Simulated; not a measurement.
# Relaxation around Zr on the Al site in AlAs

Zr on the Al site in AlAs, a crystal with space group F4̄3m: charge state −1, in a supercell of 54 atoms whose total spin moment was set to 2 μB. The atoms were relaxed with r²SCAN.

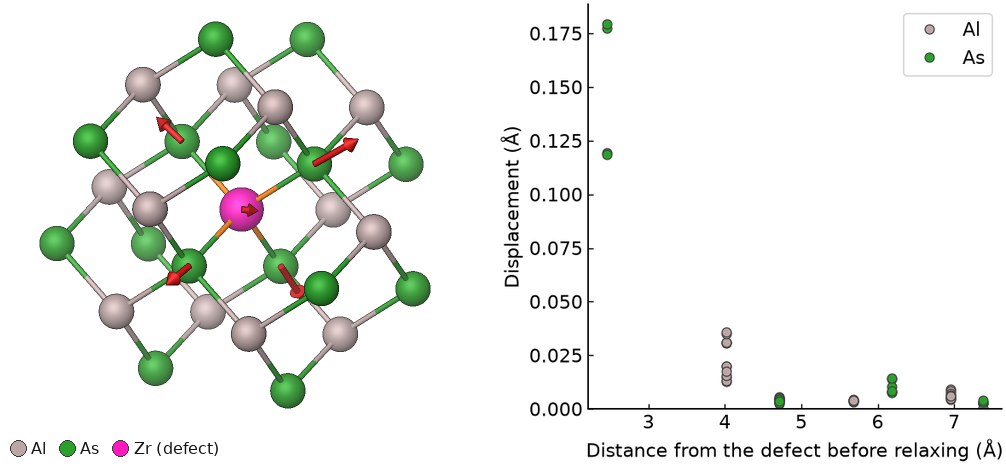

Left: the surroundings of the defect before relaxing, with arrows 8 times as long as the displacements. Right: how far each other atom moves.

The nearest neighbours of the Zr atom are four As. Their distance from it grows from 2.46 to 2.61 Å on average. The largest displacement of another atom is 0.18 Å; beyond 6.0 Å, half the shortest distance between a defect and its periodic image, no atom moves by more than 0.02 Å.

Run time: 28 min on 4 threads of Arm Neoverse V2, shared host (relaxation of atoms, r2SCAN, spin-polarised, ZrAl26As27, 54 atoms, charge -1, k-mesh 2×2×2, cutoff 500 eV).
